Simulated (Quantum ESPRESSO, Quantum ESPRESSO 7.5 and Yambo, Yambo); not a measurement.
## Quasiparticle gap of BeTe (F-43m) in Yambo

How does a plane-wave GW calculation on BeTe (F-43m) run from the first input to the gap?

Main program and level: Quantum ESPRESSO 7.5 and Yambo 5.3.0; PBE and many-body steps on it, plane waves.

**Experimental background.**

- Gap 2.7 eV: absolute (indirect, Gamma to X) gap; bulk crystal (quoted from earlier experiment) (quoted in “The band structure of BeTe - a combined experimental and theoretical study”, 1997, arxiv:cond-mat/9712266).

- Gap 2.8 eV: absolute (indirect, Gamma to X) gap, second literature value; film (quoted from earlier experiment) (quoted in “The band structure of BeTe - a combined experimental and theoretical study”, 1997, arxiv:cond-mat/9712266).

Report form: the programs' logs are mostly left out.

## Step 1: Starting point

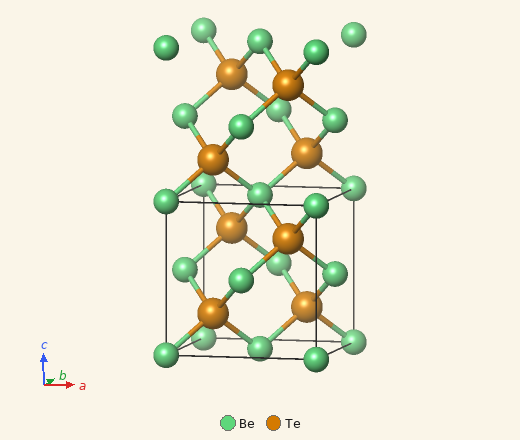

The starting structure, seen slightly off an axis (beryllium green, tellurium orange). 1×1×2 cells are drawn. This picture shows the conventional cell, with its axes. Bonds to atoms that aren't drawn are left out. Some periodic images of atoms are drawn too.

The cell and positions are those that the Materials Project relaxed with its own functionals (PBE, PBE+U or r2SCAN), kept fixed.

## Step 2: Ground state

This step: Quantum ESPRESSO 7.5; DFT, PBE with spin-orbit coupling, plane waves, norm-conserving pseudopotentials.

The ground-state density comes first.

File pw.in:

```
&control
  calculation = 'scf'
  prefix = 'x'
  outdir = 'o'
  pseudo_dir = 'pseudo'
/
&system
  ibrav = 0
  nat = 2
  ntyp = 2
  ecutwfc = 88.0
  nbnd = 38
  force_symmorphic = .true.
  noncolin = .true.
  lspinorb = .true.
/
&electrons
  conv_thr = 1e-10
  electron_maxstep = 80
  mixing_beta = 0.5
/
ATOMIC_SPECIES
  Be 9.012 Be.upf
  Te 127.6 Te.upf
CELL_PARAMETERS angstrom
  -0.0000000000 2.8314587876 2.8314587876
  2.8314587876 0.0000000000 2.8314587876
  2.8314587876 2.8314587876 0.0000000000
ATOMIC_POSITIONS crystal
  Be 0.0000000000 0.0000000000 0.0000000000
  Te 0.7500000000 0.7500000000 0.7500000000
K_POINTS automatic
  6 6 6 0 0 0
```

Started as:

```console
OMP_NUM_THREADS=1 mpirun -n 4 pw.x -nk 4 -in pw.in > pw.out
```

The job ended after 26 s (4 MPI ranks of Arm Neoverse V1, shared host; peak memory 0.51 GiB).

Numbers from this step:

```
total energy               : -8029.8879 eV
gap                        : 1.734 eV
k of the valence top       : 0, 0, 0
k of the conduction bottom : 0, -0.5, -0.5
least direct gap           : 3.320 eV
```

The gap is indirect, with the least direct gap 1.59 eV higher.

## Step 3: Bands along the symmetry lines

The cheap functional maps the bands first; the places of the edges decide which points the dearer methods must see.

File pw.in:

```
&control
  calculation = 'bands'
  prefix = 'x'
  outdir = 'o'
  pseudo_dir = 'pseudo'
/
&system
  ibrav = 0
  nat = 2
  ntyp = 2
  ecutwfc = 88.0
  nbnd = 40
  force_symmorphic = .true.
  noncolin = .true.
  lspinorb = .true.
/
&electrons
  conv_thr = 1e-9
  electron_maxstep = 80
  diago_full_acc = .true.
  diago_thr_init = 5e-6
/
ATOMIC_SPECIES
  Be 9.012 Be.upf
  Te 127.6 Te.upf
CELL_PARAMETERS angstrom
  -0.0000000000 2.8314587876 2.8314587876
  2.8314587876 0.0000000000 2.8314587876
  2.8314587876 2.8314587876 0.0000000000
ATOMIC_POSITIONS crystal
  Be 0.0000000000 0.0000000000 0.0000000000
  Te 0.7500000000 0.7500000000 0.7500000000
K_POINTS crystal
  50
  0.00000000 0.00000000 0.00000000 1
  -0.06250000 -0.06250000 0.00000000 1
  -0.12500000 -0.12500000 0.00000000 1
  -0.18750000 -0.18750000 0.00000000 1
  -0.25000000 -0.25000000 0.00000000 1
  -0.31250000 -0.31250000 0.00000000 1
  -0.37500000 -0.37500000 0.00000000 1
  -0.43750000 -0.43750000 0.00000000 1
  -0.50000000 -0.50000000 0.00000000 1
  -0.48437500 -0.48437500 0.03125000 1
  -0.46875000 -0.46875000 0.06250000 1
  -0.45312500 -0.45312500 0.09375000 1
  -0.43750000 -0.43750000 0.12500000 1
  -0.42187500 -0.42187500 0.15625000 1
  -0.40625000 -0.40625000 0.18750000 1
  -0.39062500 -0.39062500 0.21875000 1
  -0.37500000 -0.37500000 0.25000000 1
  -0.37500000 0.00000000 0.37500000 1
  -0.32812500 0.00000000 0.32812500 1
  -0.28125000 0.00000000 0.28125000 1
  -0.23437500 0.00000000 0.23437500 1
  -0.18750000 0.00000000 0.18750000 1
  -0.14062500 0.00000000 0.14062500 1
  -0.09375000 0.00000000 0.09375000 1
  -0.04687500 0.00000000 0.04687500 1
  0.00000000 0.00000000 0.00000000 1
  0.00000000 0.00000000 0.06250000 1
  0.00000000 0.00000000 0.12500000 1
  0.00000000 0.00000000 0.18750000 1
  0.00000000 0.00000000 0.25000000 1
  0.00000000 0.00000000 0.31250000 1
  0.00000000 0.00000000 0.37500000 1
  0.00000000 0.00000000 0.43750000 1
  -0.00000000 -0.00000000 0.50000000 1
  -0.06250000 -0.03125000 0.46875000 1
  -0.12500000 -0.06250000 0.43750000 1
  -0.18750000 -0.09375000 0.40625000 1
  -0.25000000 -0.12500000 0.37500000 1
  -0.31250000 -0.15625000 0.34375000 1
  -0.37500000 -0.18750000 0.31250000 1
  -0.43750000 -0.21875000 0.28125000 1
  -0.50000000 -0.25000000 0.25000000 1
  -0.50000000 -0.28125000 0.21875000 1
  -0.50000000 -0.31250000 0.18750000 1
  -0.50000000 -0.34375000 0.15625000 1
  -0.50000000 -0.37500000 0.12500000 1
  -0.50000000 -0.40625000 0.09375000 1
  -0.50000000 -0.43750000 0.06250000 1
  -0.50000000 -0.46875000 0.03125000 1
  -0.50000000 -0.50000000 0.00000000 1
```

Run time: 21 s. Hardware: 4 MPI ranks; peak memory 0.36 GiB.

This step gave:

- gap: 1.734 eV
- k of the valence top: 0, 0, 0
- k of the conduction bottom: -0.5, -0.5, 0
- least direct gap: 3.320 eV

The gap is 1.734 eV, as in the run before at this level.

The electronic bands at the labelled points (eV, zero at the top of the highest filled band):

```csv
point,band 25,band 26,band 27,band 28,band 29,band 30,band 31,band 32
Γ,0.00,0.00,0.00,0.00,3.32,3.32,3.38,3.38
X,-3.07,-3.07,-2.67,-2.67,1.73,1.73,2.42,2.42
U,-4.24,-3.94,-2.46,-2.44,2.44,2.47,4.93,5.04
jump to K,-4.24,-3.94,-2.46,-2.44,2.44,2.47,4.93,5.04
Γ,0.00,0.00,0.00,0.00,3.32,3.32,3.38,3.38
L,-1.66,-1.66,-1.15,-1.15,2.76,2.76,4.30,4.30
W,-4.18,-3.72,-3.40,-3.34,4.95,4.99,5.27,5.27
X,-3.07,-3.07,-2.67,-2.67,1.73,1.73,2.42,2.42
```

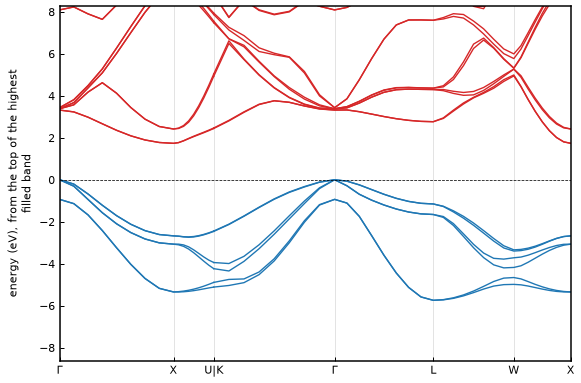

Electronic bands along the path; lines of filled and empty bands in two colours.

## Step 4: Empty states on the mesh, 4×4×4 mesh, 234 bands

The sums over transitions need many empty states on a uniform mesh; this step solves for them.

File pw.in:

```
&control
  calculation = 'nscf'
  prefix = 'x'
  outdir = 'o'
  pseudo_dir = 'pseudo'
/
&system
  ibrav = 0
  nat = 2
  ntyp = 2
  ecutwfc = 88.0
  nbnd = 234
  force_symmorphic = .true.
  noncolin = .true.
  lspinorb = .true.
/
&electrons
  conv_thr = 1e-9
  electron_maxstep = 80
  diago_full_acc = .true.
  diago_thr_init = 5e-6
/
ATOMIC_SPECIES
  Be 9.012 Be.upf
  Te 127.6 Te.upf
CELL_PARAMETERS angstrom
  -0.0000000000 2.8314587876 2.8314587876
  2.8314587876 0.0000000000 2.8314587876
  2.8314587876 2.8314587876 0.0000000000
ATOMIC_POSITIONS crystal
  Be 0.0000000000 0.0000000000 0.0000000000
  Te 0.7500000000 0.7500000000 0.7500000000
K_POINTS automatic
  4 4 4 0 0 0
```

Run time: 53 s. Hardware: 4 MPI ranks; peak memory 0.89 GiB.

This step gave:

| Quantity | Value |
| --- | --- |
| gap | 1.734 eV |
| k of the valence top | 0, 0, 0 |
| k of the conduction bottom | 0, -0.5, -0.5 |
| least direct gap | 3.320 eV |
| k points computed | 8 |
| lowest point of the top converged band, above the valence top | 86.5979 eV |

On this mesh the gap is 1.734 eV.

## Step 5: Conversion and set-up

This step: Yambo 5.3.0; conversion and set-up on PBE with spin-orbit coupling, plane waves, norm-conserving pseudopotentials.

The states are converted to the many-body program's format and the q mesh is built.

Started as:

```console
(cd o/x.save; p2y > p2y.log; mv SAVE ../..); yambo > setup.log
```

## Step 6: Screening and self-energy, 4×4×4 mesh, 234 bands, screening to 197.3 eV

Now the one-shot GW correction: screening in the RPA, then the self-energy of the levels asked for.

This step: G0W0 on PBE with spin-orbit coupling, plane waves, norm-conserving pseudopotentials.

File gw1.in:

```
HF_and_locXC
gw0
dyson
ppa
em1d
rim_cut
RandQpts= 1000000
RandGvec= 1 RL
EXXRLvcs= 88 Ry
VXCRLvcs= 352 Ry
Chimod= "HARTREE"
% BndsRnXp
 1 | 234 |
%
NGsBlkXp= 14.5 Ry
% LongDrXp
 1 | 1 | 1 |
%
% GbndRnge
 1 | 234 |
%
DysSolver= "n"
ExtendOut
PPAPntXp= 27.21138 eV
% QPkrange
 1 | 1 | 25 | 32 |
 7 | 7 | 25 | 32 |
%
```

Started as:

```console
OMP_NUM_THREADS=2 mpirun -n 2 yambo -F gw1.in -J gw1 -C gw1 > gw1.log
```

This step gave:

```
G0W0 gap on the points computed              : 2.488 eV
starting gap on the mesh                     : 1.734 eV
k of the valence top                         : 0, 0, 0
k of the conduction bottom                   : 0, -0.5, -0.5
least direct G0W0 gap on the computed points : 4.323 eV
Z at the valence top                         : 0.8064
Z at the conduction bottom                   : 0.8169
```

The gap on the mesh goes from 1.73 eV to 2.49 eV, a correction of +0.75 eV.

Limits: finite bands, cutoff and mesh; coarse k mesh. v1 is the top filled band, c1 the lowest empty one. Levels before and after the correction, in eV, zero at the valence-band top of each column:

```csv
,conduction bottom,valence top
Kohn-Sham,1.73,0.00
G0W0,2.49,0.00
```

```csv
,level,energy (eV)
Kohn-Sham,Γ v3-v1,0.000
Kohn-Sham,Γ c1-c2,3.320
Kohn-Sham,Γ c3,3.381
Kohn-Sham,(0 -0.5 -0.5) v3,-3.069
Kohn-Sham,(0 -0.5 -0.5) v2-v1,-2.674
Kohn-Sham,(0 -0.5 -0.5) c1-c2,1.734
Kohn-Sham,(0 -0.5 -0.5) c3,2.417
G0W0,Γ v3-v1,0.000
G0W0,Γ c1-c2,4.324
G0W0,Γ c3,4.391
G0W0,(0 -0.5 -0.5) v3,-3.272
G0W0,(0 -0.5 -0.5) v2-v1,-2.877
G0W0,(0 -0.5 -0.5) c1-c2,2.488
G0W0,(0 -0.5 -0.5) c3,3.256
```

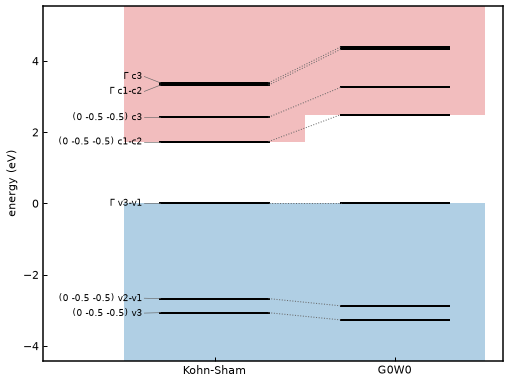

Levels before and after the correction. Shaded: valence and conduction bands.

## Step 7: Where the time went

Times are wall times on the hardware named with each run, good to a factor of about two.

```csv
step,time,memory (GiB)
ground state,26 s,0.51
bands along the symmetry lines,21 s,0.36
empty states on the mesh,53 s,0.89
```

## Step 8: Results

| Item | Value |
| --- | --- |
| PBE gap | 1.73 eV, indirect |
| G0W0 gap on the mesh | 2.49 eV |
| GW settings | 4×4×4 mesh, 234 bands, screening to 197.3 eV, Godby-Needs plasmon pole |
| known limits | not at the basis limit; coarse k mesh |

What this shows: G0W0 moves the gap on the mesh from 1.73 eV to 2.49 eV (+0.75 eV), with Z of 0.81 and 0.82 at the edges. Only 2 of the mesh's irreducible points were corrected, so a valley elsewhere could overtake. The dearest step here is «screening and self-energy». Against experiment, by G0W0@PBE: the gap of 2.49 eV lies −0.21 eV from the measured 2.7 eV (indirect, quoted 1997); the gap of 2.49 eV lies −0.31 eV from the measured 2.8 eV (indirect, quoted 1997). The calculation has static nuclei and no excitons; a measured gap holds zero-point and thermal motion, which mostly lowers it. Bands and cutoff are finite, so the gap is not at the basis limit. The miss can reach some tenths of an eV and take either sign; the mesh is an error of its own. In the G0W0 run levels were corrected at 2 k points alone, so a gap called «on the mesh» is the least over those, and an edge elsewhere would be missed. The 4×4×4 mesh is coarse for this cell, which bears on the long-range parts of exchange and screening.

[Paths, hosts, dates, memory and timing lines, banners, echoed tables and standing remarks are left out of the program output.]

[Logs are printed without paths, hosts, clocks, repeated set-up lines and the standing remarks that a program may print on its own settings, such as how far it seeks lower states.]

[Runs of the session that timed out or met a known fault of the program may be left out.]

[Hosts, paths, dates, database ids (printed as entryN), source tags and the programs' standing remarks are cut or masked in the printed files.]
